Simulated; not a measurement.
## What a change does: single-point calculation on AlAs

System: AlAs (F-43m, 4 atoms in the cell).
Method of run A: DFT, LDA, plane waves, PAW, PAW set soft_1, no spin polarisation.

The structure derives from an entry of the Crystallography Open Database. Text and figures count atoms from 1; the logs count them from 0 in places.

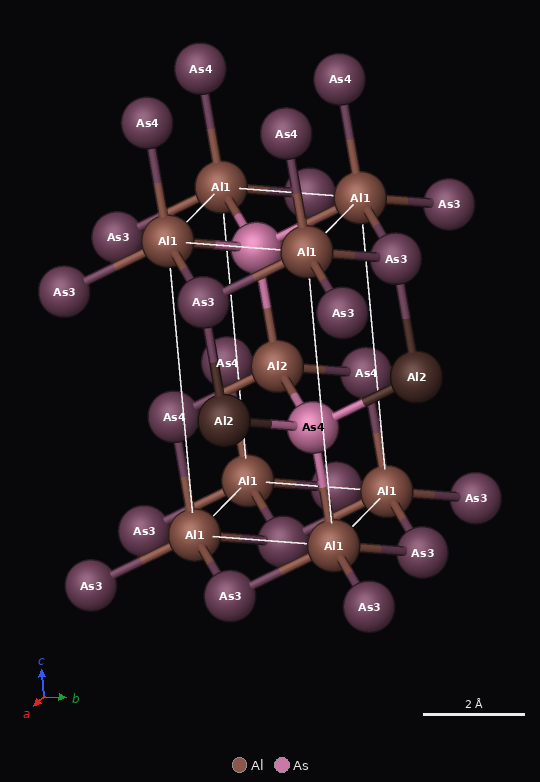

**Figure 1.** The input geometry (ball-and-stick view of the cell of the calculation, seen slightly off an axis; neighbours outside the cell are drawn fainter; atoms are numbered from 1 in the order of the input).

## Input file, run A
```yaml
crystal:
  lattice:
    - [0.0, -2.8496171699, -2.8496171699]
    - [-2.8496171699, 0.0, -2.8496171699]
    - [2.8496171699, 2.8496171699, -5.6992343397]
  atoms:
    - { symbol: Al, position: [0.0, 0.0, 0.0] }
    - { symbol: Al, position: [0.5, 0.5, 0.5] }
    - { symbol: As, position: [0.375, 0.375, 0.875] }
    - { symbol: As, position: [0.875, 0.875, 0.375] }
kpoints:
  mp_grid: { grid: [9, 9, 8] }
hamiltonian:
  xc: lda
  pseudopotentials: { kind: paw, paw: { folder: soft_1 } }
scf:
  occupations: { method: gaussian, width: 0.05 }
  initial_density: { chi_scale: 0.0 }
output:
  forces: true
  eigenvalues: true
  stress: true
```

Launched with:
```bash
dft run input.yaml --threads 1 --pin off --max-ram 2048MiB --backend cpu --events-out ev --progress --plain --runs-dir out
```

Hardware: 1 thread of AMD EPYC (Zen 3), 32 GiB of memory available, shared host.

## Output, shortened to warnings, some set-up lines, iterations and results (run A)
```
Warning: [file] the record states the generating functional pbe (its physics header spells it `PBE`), which answers neither for hamiltonian.xc's functional nor for the lda family's — results may be inconsistent (PPs are generated against a specific XC)
Warning: [file] the record states the generating functional pbe (its physics header spells it `PBE`), which answers neither for hamiltonian.xc's functional nor for the lda family's — results may be inconsistent (PPs are generated against a specific XC)
Warning: crystal.symmetry: narrowed to the stabiliser of the k-point mesh — unitary ops 12 → 4; excluded 8 operations that carry a point of the 9×9×8 mesh (shift [0, 0, 0]) off the mesh (the run samples exactly the mesh kpoints.mp_grid names, as under crystal.symmetry.detect: false, and its converged state has the mesh's symmetry, not the crystal's; ε∞, the Born charges and the force constants of …
Basis set: ecut = 420 eV, 1779 PW (Γ)
Symmetry: 4 space group operations
k-points: 185 of 648 (time reversal used)
Initial density: superposition of atomic densities (chi_scale 0, normalization cell)
[...]
SCF iter   1: F=—  HF=-10575.640029 eV  |F-HF|=—  |Δ(HF+E_count)|=         —  Δρ=3.88e-2  dr2=1.96e0  ethr=3.10e-3  ⟨swp⟩=6.1  Hψ=20038  notcnv=0
SCF iter   2: F=—  HF=-10575.137604 eV  |F-HF|=—  |Δ(HF+E_count)|=   5.02e-1  Δρ=2.11e-2  dr2=5.21e-1  ethr=3.10e-3  ⟨swp⟩=2.4  Hψ=6780  notcnv=0
SCF iter   3: F=—  HF=-10574.977145 eV  |F-HF|=—  |Δ(HF+E_count)|=   1.60e-1  Δρ=3.65e-3  dr2=1.77e-2  ethr=1.45e-3  ⟨swp⟩=3.0  Hψ=8141  notcnv=0
SCF iter   4: F=—  HF=-10574.962525 eV  |F-HF|=—  |Δ(HF+E_count)|=   1.46e-2  Δρ=1.74e-3  dr2=3.00e-3  ethr=4.91e-5  ⟨swp⟩=2.0  Hψ=8144  notcnv=0
SCF iter   5: F=—  HF=-10574.962778 eV  |F-HF|=—  |Δ(HF+E_count)|=   2.53e-4  Δρ=3.61e-4  dr2=1.71e-4  ethr=8.34e-6  ⟨swp⟩=1.0  Hψ=4070  notcnv=0
SCF iter   6: F=—  HF=-10574.962843 eV  |F-HF|=—  |Δ(HF+E_count)|=   6.58e-5  Δρ=7.02e-5  dr2=3.76e-6  ethr=4.74e-7  ⟨swp⟩=2.1  Hψ=5348  notcnv=0
SCF iter   7: F=—  HF=-10574.962844 eV  |F-HF|=—  |Δ(HF+E_count)|=   5.11e-7  Δρ=6.87e-6  dr2=5.84e-8  ethr=2.78e-10  ⟨swp⟩=3.3  Hψ=18912  notcnv=0
SCF iter   8: F=-10574.962844 eV  HF=-10574.962844 eV  |F-HF|=7.39e-10  |Δ(HF+E_count)|=   2.40e-8  Δρ=1.70e-6  dr2=4.73e-9  ethr=1.62e-10  ⟨swp⟩=2.0  Hψ=12834  notcnv=0
SCF 1 converged in 8 iterations: F = -10574.962844 eV  dr2 = 4.73e-9
SCF converged after 8 iterations
Free energy (F): -10574.962844 eV
Harris-Foulkes:  -10574.962844 eV  (|F-HF|=7.39e-10)
Internal energy: -10574.962844 eV  (E = F + TS)
E sigma→0 (E₀):  -10574.962844 eV
Fermi energy:    6.373721 eV
--- Per-component energies (eV) ---
  E_band       = -561.417646
  E_kinetic    = 241.447611
  E_local      = -4805.357106  (includes V_loc(G=0)·N_el)
  E_nonlocal   = -758.077847
  E_hartree    = 2605.861485
  E_xc         = -214.914105
  E_vxc        = -206.616232  (∫ρ·V_xc dr)
  E_paw        = -4755.155031  (= ΣΔE_a)
  E_vpaw       = -244.537477  (= ΣTr[D̂ρ^β])
  E_aug_tail   = -0.000024  (compensation charges beyond the density's cutoff)
  E_ewald      = -2893.029720
  E_core_change = 4.261891  (= ΣΔE_core)
  E_smearing   = -0.000000  (= −TS)
  E_closure    = 0.000000  (closes the sum)
  Σ components = -10574.962844   (vs F -10574.962844, Δ=0.00e0)
--- Forces (eV/Å), atoms counted from 1 ---
  atom   1  Al    -0.00023179    -0.00023179     0.00022958
  atom   2  Al    -0.00023179    -0.00023179     0.00022958
  atom   3  As     0.00023208     0.00023208    -0.00023023
  atom   4  As     0.00023208     0.00023208    -0.00023023
  max |Σ_I F_I| component: 1.31e-6 eV/Å
--- Stress (GPa, compression-positive) ---
       -2.594828      -0.002358       0.002340
       -0.002358      -2.594828       0.002340
        0.002340       0.002340      -2.594817
  P = ⅓ Tr σ = -2.5948 GPa (-25.948 kbar)
```

The input of run B differs as follows (lines with − go, lines with + come):
```diff
+basis:
+  ecutwfc: 420
-  initial_density: { chi_scale: 0.0 }
```

Predict how the results change.

The energy doesn't change within 0.01 meV per atom. The number of SCF iterations is the same.

## Output, shortened to warnings, some set-up lines, iterations and results (run B)
```
Warning: [file] the record states the generating functional pbe (its physics header spells it `PBE`), which answers neither for hamiltonian.xc's functional nor for the lda family's — results may be inconsistent (PPs are generated against a specific XC)
Warning: [file] the record states the generating functional pbe (its physics header spells it `PBE`), which answers neither for hamiltonian.xc's functional nor for the lda family's — results may be inconsistent (PPs are generated against a specific XC)
Warning: crystal.symmetry: narrowed to the stabiliser of the k-point mesh — unitary ops 12 → 4; excluded 8 operations that carry a point of the 9×9×8 mesh (shift [0, 0, 0]) off the mesh (the run samples exactly the mesh kpoints.mp_grid names, as under crystal.symmetry.detect: false, and its converged state has the mesh's symmetry, not the crystal's; ε∞, the Born charges and the force constants of …
Basis set: ecut = 420 eV, 1779 PW (Γ)
Symmetry: 4 space group operations
k-points: 185 of 648 (time reversal used)
Initial density: superposition of atomic densities (chi_scale 0.1, normalization cell, long waves kept (reshape's long-wave potential 0.00 eV rms))
[...]
SCF iter   1: F=—  HF=-10575.458082 eV  |F-HF|=—  |Δ(HF+E_count)|=         —  Δρ=3.63e-2  dr2=1.48e0  ethr=3.10e-3  ⟨swp⟩=6.2  Hψ=20094  notcnv=0
SCF iter   2: F=—  HF=-10575.103224 eV  |F-HF|=—  |Δ(HF+E_count)|=   3.55e-1  Δρ=2.06e-2  dr2=4.41e-1  ethr=3.10e-3  ⟨swp⟩=2.0  Hψ=6289  notcnv=0
SCF iter   3: F=—  HF=-10574.972226 eV  |F-HF|=—  |Δ(HF+E_count)|=   1.31e-1  Δρ=2.91e-3  dr2=1.09e-2  ethr=1.23e-3  ⟨swp⟩=3.0  Hψ=8144  notcnv=0
SCF iter   4: F=—  HF=-10574.962467 eV  |F-HF|=—  |Δ(HF+E_count)|=   9.76e-3  Δρ=1.50e-3  dr2=2.22e-3  ethr=3.03e-5  ⟨swp⟩=2.0  Hψ=8142  notcnv=0
SCF iter   5: F=—  HF=-10574.962791 eV  |F-HF|=—  |Δ(HF+E_count)|=   3.25e-4  Δρ=3.21e-4  dr2=1.35e-4  ethr=6.16e-6  ⟨swp⟩=1.0  Hψ=4070  notcnv=0
SCF iter   6: F=—  HF=-10574.962844 eV  |F-HF|=—  |Δ(HF+E_count)|=   5.23e-5  Δρ=6.25e-5  dr2=3.01e-6  ethr=3.75e-7  ⟨swp⟩=3.0  Hψ=7392  notcnv=0
SCF iter   7: F=—  HF=-10574.962844 eV  |F-HF|=—  |Δ(HF+E_count)|=   1.91e-7  Δρ=7.45e-6  dr2=4.60e-8  ethr=2.78e-10  ⟨swp⟩=3.1  Hψ=17249  notcnv=0
SCF iter   8: F=-10574.962844 eV  HF=-10574.962844 eV  |F-HF|=6.46e-10  |Δ(HF+E_count)|=   1.24e-8  Δρ=1.65e-6  dr2=4.26e-9  ethr=1.28e-10  ⟨swp⟩=1.3  Hψ=12419  notcnv=0
SCF 1 converged in 8 iterations: F = -10574.962844 eV  dr2 = 4.26e-9
SCF converged after 8 iterations
Free energy (F): -10574.962844 eV
Harris-Foulkes:  -10574.962844 eV  (|F-HF|=6.46e-10)
Internal energy: -10574.962844 eV  (E = F + TS)
E sigma→0 (E₀):  -10574.962844 eV
Fermi energy:    6.373722 eV
--- Per-component energies (eV) ---
  E_band       = -561.416579
  E_kinetic    = 241.447667
  E_local      = -4805.356935  (includes V_loc(G=0)·N_el)
  E_nonlocal   = -758.076997
  E_hartree    = 2605.861269
  E_xc         = -214.914126
  E_vxc        = -206.616262  (∫ρ·V_xc dr)
  E_paw        = -4755.155869  (= ΣΔE_a)
  E_vpaw       = -244.536874  (= ΣTr[D̂ρ^β])
  E_aug_tail   = -0.000024  (compensation charges beyond the density's cutoff)
  E_ewald      = -2893.029720
  E_core_change = 4.261891  (= ΣΔE_core)
  E_smearing   = -0.000000  (= −TS)
  E_closure    = 0.000000  (closes the sum)
  Σ components = -10574.962844   (vs F -10574.962844, Δ=0.00e0)
--- Forces (eV/Å), atoms counted from 1 ---
  atom   1  Al    -0.00023178    -0.00023178     0.00022958
  atom   2  Al    -0.00023178    -0.00023178     0.00022958
  atom   3  As     0.00023201     0.00023201    -0.00023016
  atom   4  As     0.00023201     0.00023201    -0.00023016
  max |Σ_I F_I| component: 1.17e-6 eV/Å
--- Stress (GPa, compression-positive) ---
       -2.594809      -0.002358       0.002340
       -0.002358      -2.594809       0.002340
        0.002340       0.002340      -2.594798
  P = ⅓ Tr σ = -2.5948 GPa (-25.948 kbar)
```

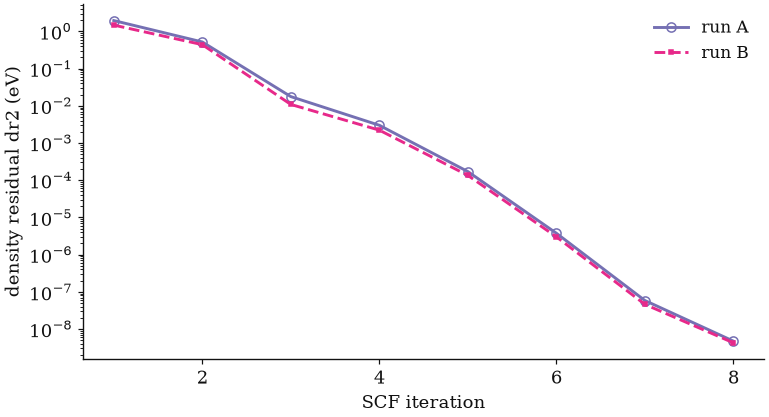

**Figure 2.** Convergence of the two runs: density residual dr2 against the SCF iteration. Run A takes 8 iterations in all, and run B takes 8.

## The two runs side by side

```csv
quantity,run A,run B
outcome,converged,converged
free energy per atom (eV),−2643.7407,−2643.7407
gap on the mesh (eV),1.45,1.45
pressure (GPa),−2.59,−2.59
largest force (eV/Å),0.000,0.000
SCF iterations,8,8
irreducible k-points,185,185
plane waves at Γ,1779,1779
wall time (shared host),34 s,33 s
```

For both runs: Warnings: the PAW datasets were made with another functional; the k-point mesh lowers the symmetry that the run can use.
